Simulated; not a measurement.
# Capture of a hole: S_i in SrAl₂S₄

An S interstitial, placed in a void with 6 neighbours (S_i) in SrAl₂S₄ (Cccm), in a supercell of 56 atoms. It takes up a hole and goes from charge 0 to +1, without light: the energy goes into the lattice (PBEsol curves).

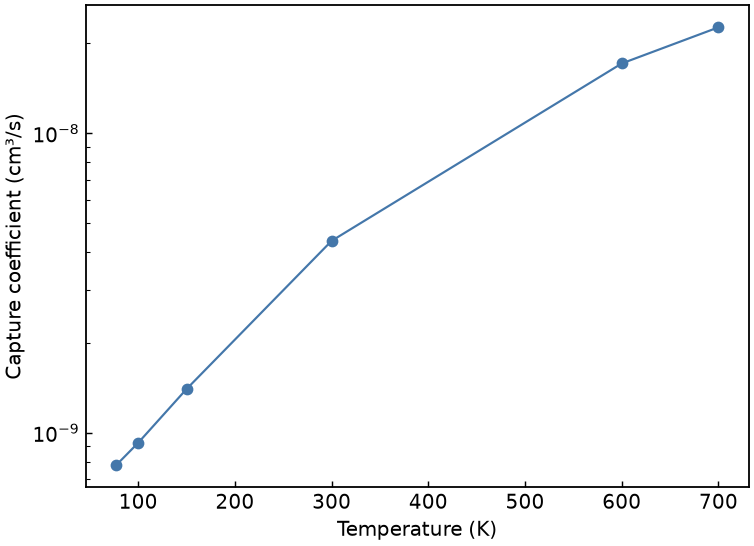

At 300 K the coefficient is 4.4 × 10⁻⁹ cm³/s. With 1 × 10¹⁶ such defects per cm³ a free hole would last about 2.3 × 10⁻⁸ s if nothing else caught it; capture with light isn't counted. From 77 to 700 K it changes by a factor of 29, upwards, as is usual for capture by vibrations. The rate allows for one effective coordinate of the defect and for a long-range polar vibration of the host, which can carry much of it. In PBEsol each capture sets 0.44 eV free, which goes into vibrations; as the gap is too small there, the true figure may well be larger. Such rates depend exponentially on the curves, so errors of a power of ten or more are common, and a semilocal functional misplaces the level. The host's structure is taken as given; whether SrAl₂S₄ has it at room conditions isn't tested.

Unless a measurement is named, the values are calculated.

Measured cost of this study's runs, whether or not they are used above, all on 4 threads of AMD EPYC 9R14 (Zen 4), shared host:

| run | level | formula | atoms | charge | k-mesh | cutoff | runs | wall time |
| --- | --- | --- | --- | --- | --- | --- | --- | --- |
| relaxation of atoms | PBEsol | Sr8Al16S33 | 57 | 0 | 1×1×1 | 420 eV | 1 | 3 min |
| relaxation of atoms | PBEsol, spin-polarised | Sr8Al16S33 | 57 | +1 | 1×1×1 | 420 eV | 1 | 2.4 min |
| relaxation of atoms | PBEsol | SrAl2S4 | 28 | 0 | 1×1×2 | 420 eV | 1 | 4.8 s |
| SCF, from a saved state | PBEsol | Sr8Al16S33 | 57 | 0 | 1×1×1 | 420 eV | 11 | 3.1 to 7.1 s each |
| SCF and fields at the nuclei, from a saved state | PBEsol, spin-polarised | Sr8Al16S33 | 57 | +1 | 1×1×1 | 420 eV | 1 | 13 s |
| SCF | PBEsol | SrAl2S4 | 28 | 0 | 1×1×2 | 420 eV | 1 | 3.2 s |
| SCF and bands | PBEsol | SrAl2S4 | 14 | 0 | 6×6×3 | 420 eV | 2 | 23 to 29 s each |
| SCF, from a saved state | PBEsol, spin-polarised | Sr8Al16S33 | 57 | +1 | 1×1×1 | 420 eV | 9 | 5.8 to 16 s each |
| SCF | PBEsol | Sr8Al16S33 | 57 | 0 | 1×1×1 | 820 eV | 1 | 25 s |
| SCF, from a saved state | PBEsol | Sr8Al16S33 | 57 | 0 | 1×1×1 | 820 eV | 4 | 20 to 21 s each |
| SCF and states at listed k-points, from a saved state | PBEsol | SrAl2S4 | 14 | 0 | 6×6×3 | 420 eV | 1 | 4.1 s |
| capture-carriers (post-processing) | PBEsol | Sr8Al16S33 | 57 | +1 | – | – | 1 | 1.6 s |

Each time is that of one step. Some steps read the files of earlier runs, which need not all be listed here.
